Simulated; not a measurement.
# The band structure of Sn₆Sb₅

A slab with the composition Sn₆Sb₅, 17.7 Å thick, a = 4.307 Å in the plane. These bands were computed with PBEsol and spin–orbit coupling (a plane-wave cutoff of 420 eV and 12 × 12 × 1 k-points). Zero is the Fermi level.

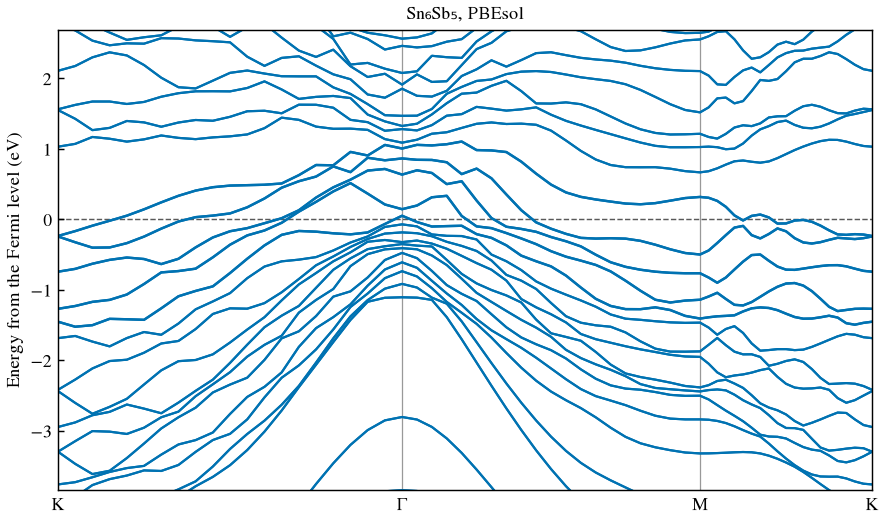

Five bands cross the Fermi level on these lines, each for both spins, so there is no gap. The lowest of them runs from −1.52 eV between K and Γ (about 5 % of the way from K) to 0.05 eV at Γ. Another, higher up, runs from −1.30 eV between K and M (about 20 % of the way from K) to 0.51 eV between Γ and K (about 15 % of the way from Γ).

Cost of the run (SCF and bands, PBEsol, spin-orbit, Sn6Sb5, 11 atoms, k-mesh 12×12×1, cutoff 420 eV): 24 min of wall time on 4 threads of Arm Neoverse V2, shared host.
